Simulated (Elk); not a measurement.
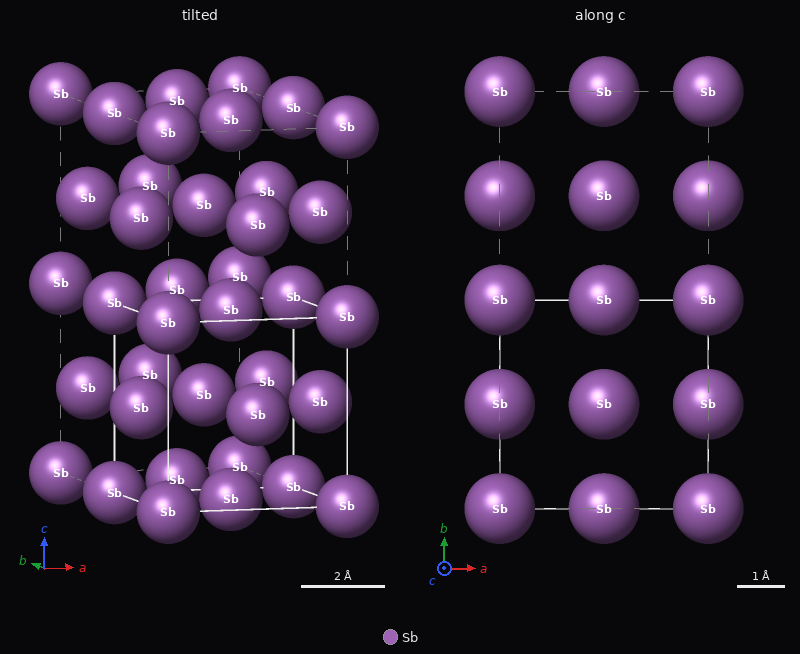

Figure: spheres-only view slightly off an axis and along the c axis. The picture spans 1×2×2 cells, one drawn cell (a repeat of the simulation cell) being drawn with solid lines.

- The element is antimony.
- Strictly the space group is I4/mmm (No. 139, within 0.01 Å). It is a distorted form of a face-centred cubic structure, space group Fm-3m (No. 225) within 0.25 Å: face-centred cubic (Cu type).
- The cell holds four atoms.
- Each Sb is bonded to twelve Sb in a cuboctahedral arrangement at about 3.2 Å.

It goes back to a structure as deposited in the Crystallography Open Database. The cell was then strained or its atoms displaced on purpose. It was the input of a calculation with Elk.

The Elk run behind this needed 19 s of wall time on one thread (processor not recorded).
